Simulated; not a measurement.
## From J_ij to an ordering temperature, by hand: VCl2O

The couplings of VCl2O come from one DFT run. What ordering temperature do they give in mean field, and can the program's values be reproduced by hand?

Method: PBEsol with U = 4.16 eV on V d; plane-wave spin-polarised DFT, collinear, default PAW files, exchange couplings from one run's states.

In doubt: couplings from runs with rigid moments are approximate, which bears on exchange couplings and what follows from them.

**1. The starting structure**

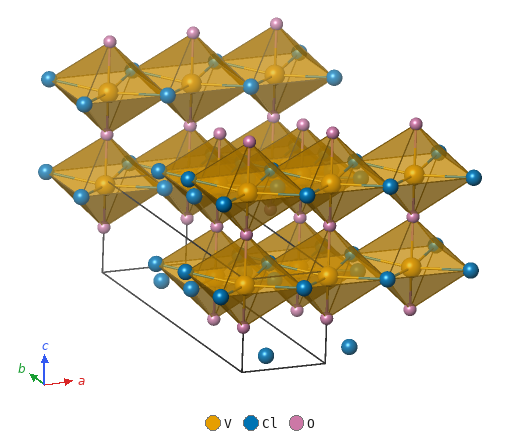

Start, viewed slightly off an axis; vanadium orange, chlorine blue, oxygen pink. 2×1×2 cells are drawn. This picture shows the conventional cell, with its axes. Bonds to atoms that aren't drawn are left out. Some periodic images of atoms are drawn too.

**2. The couplings**

File input.yaml:

```yaml
crystal:
  lattice:
    - [-1.7515300293, 6.5864091729, 1.8697850539]
    - [1.7515300293, -6.5864091729, 1.8697850539]
    - [1.7515300293, 6.5864091729, -1.8697850539]
  atoms:
    - { symbol: V, position: [0.93799675, 0.93799675, 0.0], spin: 0.9 }
    - { symbol: Cl, position: [0.86982775, 0.495453, 0.37437475] }
    - { symbol: Cl, position: [0.12107825, 0.495453, 0.62562525] }
    - { symbol: O, position: [0.486412, 0.486412, 0.0] }
magnetization:
  spin_polarized: true
kpoints:
  mp_grid: { grid: [10, 10, 10] }
  band_path:
    path:
      - [0.0, 0.0, 0.0]
      - [0.5, -0.5, 0.5]
      - [0.2676798172, -0.2676798172, 0.7323201828]
      - [-0.2676798172, 0.2676798172, 0.2676798172]
      - [0.0, 0.0, 0.0]
      - [0.2701477226, 0.2701477226, -0.2701477226]
      - [0.7298522774, -0.2701477226, 0.2701477226]
    npoints: 11
hamiltonian:
  xc: pbesol
  hubbard:
    sites: [{ species: V, l: d, u_eff: 4.16, starting_ns: occupation_matrices }]
scf:
  occupations: { method: fermi_dirac, width: 0.02 }
  lower_state_search: "off"
output:
  write_bands: true
  eigenstates:
    nscf_kmesh: { grid: [10, 10, 10] }
    top_band: c25
    exchange_couplings: { magnetic: [{ species: V }] }
checkpoint:
  read: ground.run
```

Launch:

```bash
> dft run input.yaml --threads 2 --pin off --max-ram 5120MiB --backend cpu --events-out ev --progress --plain --runs-dir out
```

Numbers of over 12 decimals in the logs are rounded to 6 here.

What it wrote:

```text
Warning: checkpoint.read: basis.fft_grid_basis: the saved state records [[1, 1, 0], [0, 1, 0], [0, 1, 1]]; without it this run's FFT boxes would lie on [[1, 1, 0], [0, 1, 1], [0, 0, 1]]; this run lays them on the saved basis, on which the saved density and orbitals are stored
[...]
k-point 0 ↑: bands = [... 13 lower, 1.2674, 1.6269, 1.7315, 2.0049, 3.9183, 4.2847, 5.3273, 5.5769, ... 1 higher]
  k-point 1 ↑: bands = [... 13 lower, 1.2889, 1.5972, 1.7675, 1.9871, 3.9295, 4.2567, 5.3805, 5.5039, ... 1 higher]
  k-point 2 ↑: bands = [... 13 lower, 1.3135, 1.5185, 1.8034, 1.9232, 4.0061, 4.1819, 5.3936, 5.4581, ... 1 higher]
  k-point 170 ↓: bands = [... 13 lower, 1.5771, 1.6056, 1.8408, 5.1555, 5.4298, 5.7092, 6.3328, 6.5561, ... 1 higher]
Occupation matrices written to <dir>
[key lines of the parts left out:]
SCF converged after 14 iterations
Magnetization: 1.0000 μB (17.0000 up, 16.0000 down)
Free energy (F): -5568.111743 eV
Fermi energy:    2.988934 eV
```

Run time: 20 min. Hardware: 2 threads of Arm Neoverse V1, shared host; peak memory 1.8 GiB; 40 min of CPU time.

This run about the ferromagnetic state, at constrained moments, gave the couplings below. The convention is E = −Σ J_ij e_i·e_j over ordered pairs of unit vectors, so every pair counts twice and J > 0 favours parallel moments. The V atoms that carry the moments see the same couplings, so one of them stands for all; s is +1 for neighbours whose moment is parallel in this state and −1 for opposed ones.

```
distance (Å)  neighbours z   s  J (meV)
        3.50             2  +1     1.13
        3.74             2  +1     1.28
        5.12             4  +1     0.24
        7.01             2  +1    -0.17
        7.07             8  +1  0.00257
```

Shells beyond 7.07 Å are left out: from this cut on the running sum stays, over the next shells, within 2.5 % of the sum out to 11.6 Å, so closeness to the program's value is partly built in; the exercise shows the formula.

**3. The molecular field**

Replace the neighbours of one spin by their thermal mean, ⟨e_j⟩ = s_j m ẑ. Since each pair enters the energy twice, the spin feels E = −h e_z with h = 2 J₀ m and J₀ = Σ z s J. A classical unit vector in this field has m = L(h/k_BT), and the Langevin function starts as L(x) ≈ x/3. A solution with m ≠ 0 first appears where 2 J₀/(3 k_BT) = 1.

| distance (Å) | z × s × J | term (meV) | running J₀ (meV) | 2 J₀/3k_B (K) |
| --- | --- | --- | --- | --- |
| 3.50 | 2 × (+1) × (1.13) | 2.26 | 2.26 | 17.5 |
| 3.74 | 2 × (+1) × (1.28) | 2.56 | 4.82 | 37.3 |
| 5.12 | 4 × (+1) × (0.24) | 0.96 | 5.78 | 44.7 |
| 7.01 | 2 × (+1) × (-0.17) | -0.34 | 5.44 | 42.1 |
| 7.07 | 8 × (+1) × (0.00257) | 0.0206 | 5.46 | 42.2 |

With k_B = 0.08617 meV/K: T = 2 × 5.461 / (3 × 0.08617) = 42.2 K. The program, summing all shells, gives 43.3 K.

**4. A magnon energy**

A small precession e_i ∝ exp(iq·R_i) about the ferromagnet obeys ħω(q) = (2g/μ)[J(0) − J(q)], without damping, with g = 2, μ = 1.001 the moment in Bohr magnetons that a rotation carries, and J(q) = Σ J cos(q·R). At the point Λ0, q = (0.270, 0.270, -0.270) in fractions of the reciprocal vectors:

| distance (Å) | z | Σ cos(q·R) | (z − Σ cos) × J (meV) |
| --- | --- | --- | --- |
| 3.50 | 2 | 2.00 | 0 |
| 3.74 | 2 | -1.94 | 5.04 |
| 5.12 | 4 | -3.87 | 1.89 |
| 7.01 | 2 | 2.00 | 0 |
| 7.07 | 8 | -1.01 | 0.0231 |

The sum is 6.95 meV, so ħω = 4 × 6.951 / 1.001 = 27.8 meV. The program's branch has 27.9 meV there.

**5. Energies of other orders**

The energy of a collinear order is −Σ z s J a spin, with the signs s of that order. Summed by program over every pair out to 11.6 Å, against the free energies of self-consistent runs at a smearing of 0.02 eV (meV a magnetic atom, above «ferro +»; q in fractions of the reciprocal vectors of the smallest cell):

| typed order | from the couplings | self-consistent | largest moment (μB) |
| --- | --- | --- | --- |
| antiferro q=(0,0,1/2) +− | 6.55 | 5.62 | 0.83 |
| antiferro q=(0,1/2,1/2) +− | 7.08 | 6.79 | 0.83 |
| antiferro q=(0,1/2,0) +− | 9.76 | 8.50 | 0.81 |

**6. What came out**

| Item | Value |
| --- | --- |
| J₀ from the table | 5.46 meV |
| mean-field temperature by hand | 42.2 K |
| mean-field temperature of the program | 43.3 K |
| magnon at Λ0, by hand and by the program | 27.8 and 27.9 meV |

In words: The table gives J₀ = 5.46 meV and a mean-field temperature of 42.2 K, 2.4 % from the program's value. Summed by distance, the neighbours at 3.74 Å support the order most, with 2.56 meV. The negative terms, 1 of 5, work against the order and lower J₀ by 0.34 meV together. The couplings miss the energies of the other orders by up to 17 %; leaving out the last 1 Å of pairs moves the sums by under 0.01 meV. Mean field leaves out fluctuations and overshoots; the program gave no Tyablikov temperature for this state.

What this leaves open: In sibling runs with other settings (the kind of rotation and the Hubbard U; 1 of 2 at rigid moments) this order has 16.9 K in mean field; it is not, or not firmly, in 1 (U = 0). This exercise is set only for crystals whose listed pairs give the program's mean-field value within 4 %, so that agreement is no test of the method. Temperatures are for classical spins of fixed length. The cell is a computed entry of a database, at its computed volume; whether it is the phase that this substance takes at low temperature was not checked, so the results belong to this structure alone. Left out of this account: 3 Monte Carlo runs that failed a check (kept pairs that miss the full mean field or do not join the spins in all directions, a cold end out of equilibrium, or a doubtful anisotropy). The program's own search for lower states was off in the run that this rests on.

[Logs and program files are shortened in this print: banners, set-up blocks, solver, clock and traceback lines can be left out without a mark of their own.]

[Logs are printed without paths, hosts, clocks, repeated set-up lines and the standing remarks that a program may print on its own settings, such as how far it seeks lower states.]

[Hosts, paths, dates, database ids (printed as entryN), source tags and the programs' standing remarks are cut or masked in the printed files.]

[Where a cell is said to come from a database of computed structures, the database is the Materials Project.]
